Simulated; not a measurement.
Run report: TiN$_{2}$H$_{4}$F$_{2}$, molecular dynamics (part 1 of 2)

System: TiN$_{2}$H$_{4}$F$_{2}$, SMILES [NH2][Ti]([NH2])([F])[F].
Method: UKS BLYP/def2-SVP.

The geometry comes from this level: PBE0-D4/def2-TZVP. Figures and captions count atoms from 1; the log counts them from 0 in places.

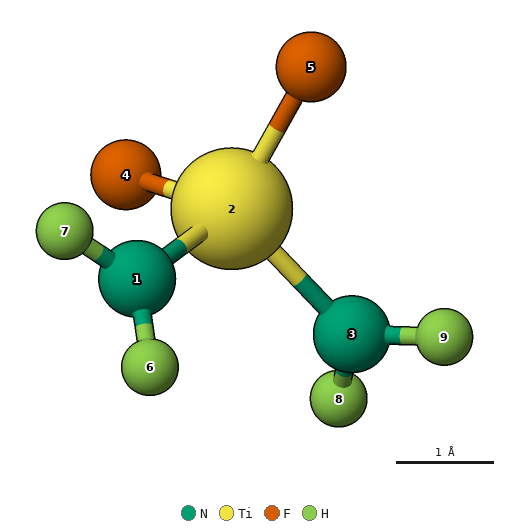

The starting structure (ball-and-stick view, seen at a tilt; atoms are numbered from 1 in the order of the input). Sticks mark near contacts.

**The input**
```yaml
crystal:
  periodic: [false, false, false]
  atoms:
    - {symbol: N, position_ang: [-1.242704, 0.648852, -0.680145]}
    - {symbol: Ti, position_ang: [0.418568, -0.189400, -0.486227]}
    - {symbol: N, position_ang: [0.684950, -0.398471, 1.346460]}
    - {symbol: F, position_ang: [0.372437, -1.763966, -1.290364]}
    - {symbol: F, position_ang: [1.675464, 0.842656, -1.181267]}
    - {symbol: H, position_ang: [-1.858291, 0.927585, 0.068339]}
    - {symbol: H, position_ang: [-1.641756, 0.883620, -1.579242]}
    - {symbol: H, position_ang: [0.467565, -1.240560, 1.862314]}
    - {symbol: H, position_ang: [1.212267, 0.243385, 1.923033]}
basis:
  gaussian: {orbitals: def2-SVP}
magnetization: {spin_polarized: true, initial_magnetization: 0}
hamiltonian: {xc: {name: BLYP}}
md: {timestep: 0.5 fs, n_steps: 20, ensemble: nve, temperature: 700, initial_velocities: maxwell_boltzmann, seed: 604}
```

Run on 4 threads of AMD EPYC, 23 GiB of memory available, shared host.

Run as:
```bash
dft run in.yaml --threads 4 --pin off --events-out ev --progress --plain --max-ram 10444MiB
```

**The program's output**
```
Functional definition: BLYP
  name "BLYP"
  cite "Becke, Phys. Rev. A 38, 3098 (1988) doi:10.1103/PhysRevA.38.3098"
  cite "Lee, Yang & Parr, Phys. Rev. B 37, 785 (1988) doi:10.1103/PhysRevB.37.785"
  parameter beta = 0.0042
  parameter a = 0.04918
  parameter b = 0.132
  parameter c = 0.2533
  parameter d = 0.349
  exchange = b88_x(beta = beta)
  correlation = lyp_c(a = a, b = b, c = c, d = d)
1252 factors; their error is unknown
mean field evaluation 1: about -31567.4275 eV, gradient 7.7e1 eV
mean field evaluation 2: about -31167.3924 eV, gradient 3.0e2 eV
mean field evaluation 4: about -31577.7895 eV, gradient 5.9e1 eV
mean field evaluation 8: about -31590.2005 eV, gradient 1.4e0 eV
mean field evaluation 16: about -31590.1625 eV, gradient 2.4e-3 eV
mean field -31590.16251838 eV, -1160.9170599694 hartree, gradient 5.5e-6 eV, S^2 0.000000; 0 other end points of the search recorded, 0 dependent functions left out
the calculation of the forces begins
reference -31590.16298523 eV, -1160.9170771256 hartree; 29, 29 occupied and 78, 78 virtual orbitals, 1252 factors
md step     0: t =     0.00 fs  T =   700.0 K  F+E_penalty+E_count = -31590.16251838 eV  E_kin = 0.633374 eV  conserved = -31589.52914439 eV  (34 SCF iters)
these checks for a lower state are left out or cut short: starts, cluster_reference, orbital_swaps, neighbouring_geometries, increment
1252 factors; their error is unknown
mean field -31590.11927458 eV, -1160.9154707889 hartree, gradient 1.7e-5 eV, S^2 0.000000; 0 other end points of the search recorded, 0 dependent functions left out
[... from here on the field's lines of each further geometry are left out, up to the last ...]
md step     1: t =     0.50 fs  T =   653.7 K  F+E_penalty+E_count = -31590.11927458 eV  E_kin = 0.591447 eV  conserved = -31589.52782773 eV  (32 SCF iters)
md step     2: t =     1.00 fs  T =   604.3 K  F+E_penalty+E_count = -31590.07318848 eV  E_kin = 0.546812 eV  conserved = -31589.52637684 eV  (32 SCF iters)
md step     3: t =     1.50 fs  T =   575.3 K  F+E_penalty+E_count = -31590.04614580 eV  E_kin = 0.520521 eV  conserved = -31589.52562478 eV  (33 SCF iters)
md step     4: t =     2.00 fs  T =   578.4 K  F+E_penalty+E_count = -31590.04942736 eV  E_kin = 0.523371 eV  conserved = -31589.52605612 eV  (33 SCF iters)
md step     5: t =     2.50 fs  T =   607.0 K  F+E_penalty+E_count = -31590.07665488 eV  E_kin = 0.549262 eV  conserved = -31589.52739259 eV  (33 SCF iters)
md step     6: t =     3.00 fs  T =   639.9 K  F+E_penalty+E_count = -31590.10783950 eV  E_kin = 0.579025 eV  conserved = -31589.52881455 eV  (33 SCF iters)
md step     7: t =     3.50 fs  T =   654.1 K  F+E_penalty+E_count = -31590.12140908 eV  E_kin = 0.591819 eV  conserved = -31589.52958966 eV  (33 SCF iters)
md step     8: t =     4.00 fs  T =   636.4 K  F+E_penalty+E_count = -31590.10527047 eV  E_kin = 0.575788 eV  conserved = -31589.52948258 eV  (33 SCF iters)
md step     9: t =     4.50 fs  T =   588.0 K  F+E_penalty+E_count = -31590.06073904 eV  E_kin = 0.532030 eV  conserved = -31589.52870936 eV  (33 SCF iters)
md step    10: t =     5.00 fs  T =   521.6 K  F+E_penalty+E_count = -31589.99961505 eV  E_kin = 0.471948 eV  conserved = -31589.52766708 eV  (34 SCF iters)
md step    11: t =     5.50 fs  T =   454.8 K  F+E_penalty+E_count = -31589.93820130 eV  E_kin = 0.411486 eV  conserved = -31589.52671499 eV  (35 SCF iters)
md step    12: t =     6.00 fs  T =   404.0 K  F+E_penalty+E_count = -31589.89161428 eV  E_kin = 0.365524 eV  conserved = -31589.52609038 eV  (34 SCF iters)
md step    13: t =     6.50 fs  T =   380.1 K  F+E_penalty+E_count = -31589.86986501 eV  E_kin = 0.343954 eV  conserved = -31589.52591091 eV  (34 SCF iters)
md step    14: t =     7.00 fs  T =   386.4 K  F+E_penalty+E_count = -31589.87583660 eV  E_kin = 0.349636 eV  conserved = -31589.52620074 eV  (34 SCF iters)
md step    15: t =     7.50 fs  T =   417.7 K  F+E_penalty+E_count = -31589.90484870 eV  E_kin = 0.377946 eV  conserved = -31589.52690287 eV  (33 SCF iters)
md step    16: t =     8.00 fs  T =   461.7 K  F+E_penalty+E_count = -31589.94564014 eV  E_kin = 0.417771 eV  conserved = -31589.52786930 eV  (33 SCF iters)
md step    17: t =     8.50 fs  T =   501.8 K  F+E_penalty+E_count = -31589.98288264 eV  E_kin = 0.454039 eV  conserved = -31589.52884385 eV  (33 SCF iters)
md step    18: t =     9.00 fs  T =   521.6 K  F+E_penalty+E_count = -31590.00138800 eV  E_kin = 0.471912 eV  conserved = -31589.52947551 eV  (34 SCF iters)
md step    19: t =     9.50 fs  T =   510.9 K  F+E_penalty+E_count = -31589.99164525 eV  E_kin = 0.462230 eV  conserved = -31589.52941516 eV  (33 SCF iters)
the calculation of the forces begins
reference -31589.95552474 eV, -1160.9094530932 hartree; 29, 29 occupied and 78, 78 virtual orbitals, 1252 factors
1252 factors; their error is unknown
mean field -31589.95505987 eV, -1160.9094360098 hartree, gradient 2.6e-5 eV, S^2 0.000000; 1 other end points of the search recorded, 0 dependent functions left out
the calculation of the forces begins
reference -31589.95552474 eV, -1160.9094530932 hartree; 29, 29 occupied and 78, 78 virtual orbitals, 1252 factors
md step    20: t =    10.00 fs  T =   471.4 K  F+E_penalty+E_count = -31589.95505987 eV  E_kin = 0.426541 eV  conserved = -31589.52851936 eV  (36 SCF iters)
```

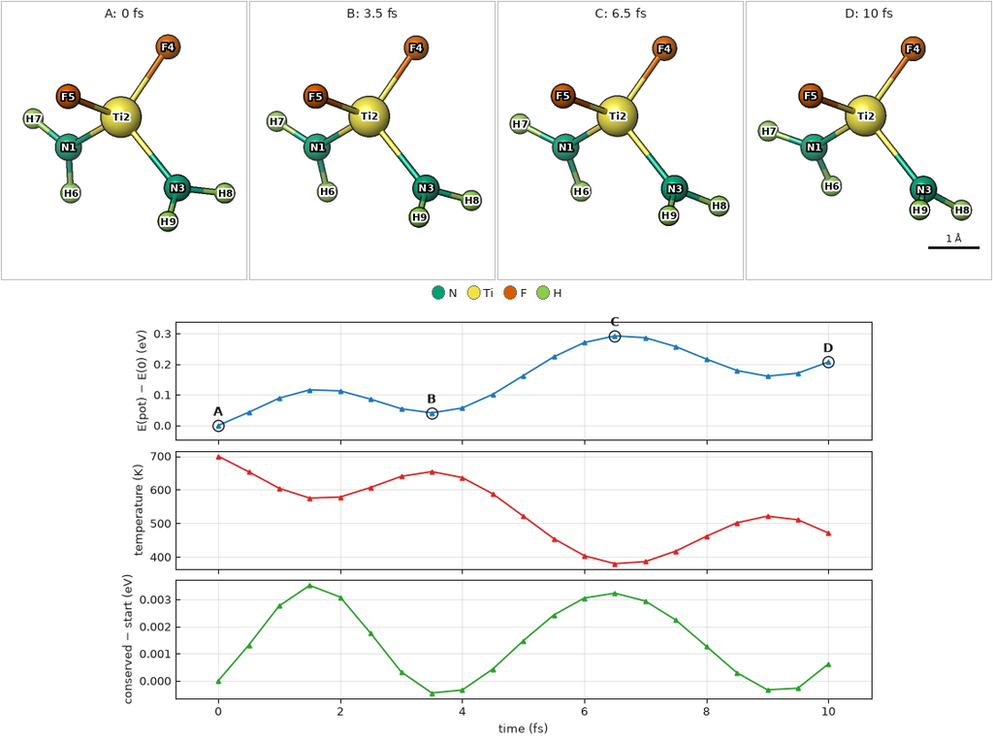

Frames of the molecular dynamics (ball-and-stick, seen at a tilt) above the curves, on which the letters mark them. The trajectory kept here has 21 frames over 10 fs. The temperature starts at 700 K, ranges from 380 to 700 K and averages 457 K over the second half. The potential energy ends 0.207 eV above its first value. The conserved quantity stays within 0.004 eV. After an unweighted best fit of the last frame on the first, the root-mean-square displacement is 0.24 Å, and H8 has moved furthest (0.42 Å).

```
Total energy: -31589.95552474 eV, -1160.9094530932 hartree
Atom 0 at    -1.240298     0.635453    -0.665341 Å, force     0.857501    -0.500358    -0.105133 eV/Å
Atom 1 at     0.421026    -0.200776    -0.509371 Å, force     1.175337     2.087997     1.305202 eV/Å
Atom 2 at     0.651957    -0.416052     1.381953 Å, force    -0.216817     0.162230    -1.557979 eV/Å
Atom 3 at     0.367819    -1.751835    -1.254073 Å, force    -0.095168    -1.693954    -0.938054 eV/Å
Atom 4 at     1.696686     0.881640    -1.209824 Å, force    -0.600966    -0.653317     0.306497 eV/Å
Atom 5 at    -1.885496     0.560810     0.096695 Å, force    -0.914150     0.181276     0.631656 eV/Å
Atom 6 at    -1.541562     1.208653    -1.431674 Å, force    -0.523745     0.533415    -0.670325 eV/Å
Atom 7 at     0.171264    -0.998408     2.047402 Å, force    -0.371371    -0.598368     0.493728 eV/Å
Atom 8 at     1.430984     0.050285     1.816381 Å, force     0.689378     0.481079     0.534409 eV/Å
Dipole moment:    -0.337590     0.116838     0.435350 e Å
```

**Trajectory as extended XYZ (Å, eV, eV/Å), 21 frames, from step=0 to step=20**
```
9
Properties=species:S:1:pos:R:3:forces:R:3 step=0 time_fs=0.0 energy=-31590.16252 temperature=700.0
N    -1.2427    0.6489   -0.6801    0.3035  -0.1544   0.0628
Ti    0.4186   -0.1894   -0.4862    0.1746  -0.0824  -0.1333
N     0.6849   -0.3985    1.3465   -0.1447   0.0858  -0.3104
F     0.3724   -1.7640   -1.2904   -0.0105  -0.2871  -0.1697
F     1.6755    0.8427   -1.1813    0.2293   0.1913  -0.1499
H    -1.8583    0.9276    0.0683   -0.4787   0.2189   0.5160
H    -1.6418    0.8836   -1.5792   -0.2987   0.1748  -0.6392
H     0.4676   -1.2406    1.8623   -0.1484  -0.5939   0.3903
H     1.2123    0.2434    1.9230    0.3735   0.4471   0.4333
9
Properties=species:S:1:pos:R:3:forces:R:3 step=1 time_fs=0.5 energy=-31590.11928 temperature=653.7
N    -1.2428    0.6483   -0.6797    0.7671  -0.4007   0.2386
Ti    0.4183   -0.1904   -0.4876    0.2678   0.0726  -0.0411
N     0.6835   -0.3991    1.3484   -0.4382  -0.0606  -0.9176
F     0.3723   -1.7621   -1.2879   -0.0182  -0.3935  -0.2300
F     1.6767    0.8448   -1.1827    0.1648   0.1315  -0.1159
H    -1.8523    0.9024    0.0716   -0.7300   0.3188   0.7818
H    -1.6280    0.8985   -1.5680   -0.5229   0.3233  -1.0835
H     0.4527   -1.2228    1.8721   -0.2669  -0.9272   0.5530
H     1.2188    0.2247    1.9111    0.7766   0.9358   0.8146
9
Properties=species:S:1:pos:R:3:forces:R:3 step=2 time_fs=1.0 energy=-31590.07319 temperature=604.3
N    -1.2427    0.6477   -0.6792    1.0842  -0.5806   0.3941
Ti    0.4181   -0.1914   -0.4890    0.3595   0.2293   0.0501
N     0.6820   -0.3997    1.3502   -0.6994  -0.2260  -1.3740
F     0.3721   -1.7604   -1.2854   -0.0260  -0.5027  -0.2916
F     1.6779    0.8470   -1.1842    0.1022   0.0727  -0.0832
H    -1.8480    0.8781    0.0768   -0.8948   0.3710   0.9360
H    -1.6154    0.9141   -1.5594   -0.6891   0.4542  -1.3959
H     0.4372   -1.2072    1.8833   -0.3597  -1.1336   0.6551
H     1.2272    0.2083    1.9011    1.1231   1.3157   1.1095
9
Properties=species:S:1:pos:R:3:forces:R:3 step=3 time_fs=1.5 energy=-31590.04615 temperature=575.3
N    -1.2425    0.6471   -0.6786    1.2045  -0.6656   0.4993
Ti    0.4179   -0.1924   -0.4904    0.4494   0.3869   0.1392
N     0.6804   -0.4003    1.3517   -0.8689  -0.3672  -1.5865
F     0.3719   -1.7586   -1.2829   -0.0336  -0.6145  -0.3544
F     1.6792    0.8492   -1.1857    0.0426   0.0157  -0.0521
H    -1.8459    0.8546    0.0842   -0.9477   0.3769   0.9420
H    -1.6046    0.9309   -1.5541   -0.7734   0.5377  -1.5103
H     0.4209   -1.1944    1.8960   -0.4062  -1.1801   0.6699
H     1.2383    0.1951    1.8938    1.3332   1.5102   1.2529
9
Properties=species:S:1:pos:R:3:forces:R:3 step=4 time_fs=2.0 energy=-31590.04943 temperature=578.4
N    -1.2420    0.6463   -0.6779    1.1166  -0.6435   0.5331
Ti    0.4178   -0.1934   -0.4917    0.5372   0.5442   0.2256
N     0.6786   -0.4010    1.3530   -0.9007  -0.4467  -1.5080
F     0.3718   -1.7570   -1.2806   -0.0411  -0.7282  -0.4179
F     1.6805    0.8513   -1.1872   -0.0135  -0.0389  -0.0230
H    -1.8461    0.8320    0.0938   -0.8846   0.3480   0.7921
H    -1.5955    0.9489   -1.5524   -0.7683   0.5504  -1.3977
H     0.4036   -1.1843    1.9103   -0.3931  -1.0644   0.5866
H     1.2525    0.1855    1.8894    1.3476   1.4791   1.2092
9
Properties=species:S:1:pos:R:3:forces:R:3 step=5 time_fs=2.5 energy=-31590.07666 temperature=607.0
N    -1.2414    0.6453   -0.6772    0.8511  -0.5235   0.4926
Ti    0.4176   -0.1944   -0.4931    0.6223   0.7003   0.3092
N     0.6767   -0.4018    1.3540   -0.7845  -0.4515  -1.1599
F     0.3716   -1.7555   -1.2782   -0.0483  -0.8427  -0.4815
F     1.6817    0.8535   -1.1888   -0.0660  -0.0909   0.0040
H    -1.8483    0.8102    0.1053   -0.7243   0.3018   0.5103
H    -1.5883    0.9682   -1.5540   -0.6856   0.4834  -1.0793
H     0.3853   -1.1768    1.9260   -0.3189  -0.8153   0.4142
H     1.2700    0.1794    1.8880    1.1542   1.2383   0.9904
```

Cost: the run behind this (9 atoms in its input) needed 33 s (wall time) on 4 threads of AMD EPYC 7B13. The machine was shared, and the program was a development build.
